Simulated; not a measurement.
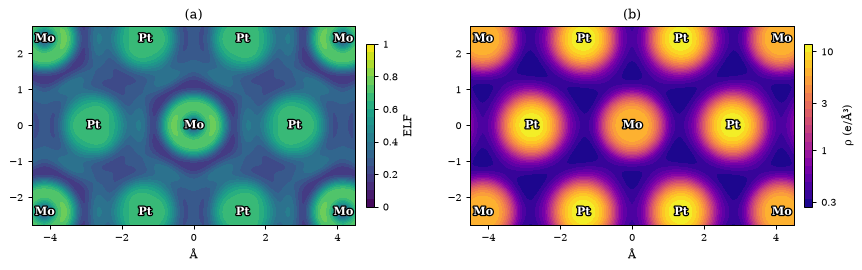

Figure. MoPt$_{2}$. (a) ELF; (b) valence pseudo-density on the (11̄0) plane of the conventional cell.

Space group Immm; computed without spin polarisation.

Computed with DFT r2SCAN, scalar-relativistic, plane waves, PAW.

In a PAW calculation such maps are meaningful between the atoms, not at the nuclei.

```
CELL_PARAMETERS angstrom
2.75831 0.00000 0.00000
0.00000 3.95543 0.00000
0.00000 0.00000 8.30733
ATOMIC_POSITIONS crystal
Mo 0.00000 0.00000 0.00000
Mo 0.50000 0.50000 0.50000
Pt 0.50000 0.50000 0.83669
Pt 0.00000 0.00000 0.66331
Pt 0.00000 0.00000 0.33669
Pt 0.50000 0.50000 0.16331
```

Interpret the plot.

Answer. The plane passes through Mo and Pt nuclei.
Pt–Pt (2.71 Å): the density is about 0.41 e/Å³ at the midpoint; the ELF is about 0.25 at the midpoint (no shared electron pair shows on this line).
Mo–Pt (2.77 Å): ρ at the midpoint is about 0.38 e/Å³; the ELF is about 0.35 at the midpoint.
Pt–Pt (2.81 Å): ρ is about 0.34 e/Å³ halfway; the ELF is about 0.25 at the midpoint (no shared electron pair shows on this line).
Between the atoms the lowest density in this plane is 0.27 e/Å³.
The features right at Mo and Pt lie inside the PAW spheres, where the map follows smoothed inner orbitals and isn't to be read closely.

Metal or insulator at this level of theory?

Answer. It is metallic or semimetallic at this level of theory: no gap opens.

The r2SCAN single point behind this (6 atoms in its input) took 80 s (wall time) on one thread of Arm Neoverse V2, with a peak memory of 0.9 GiB. Launch command: `dft run input.yaml --threads 1 --pin off --max-ram 2560MiB --backend cpu --events-out ev --progress --plain --runs-dir out`. The host was shared, and the program was a development build.
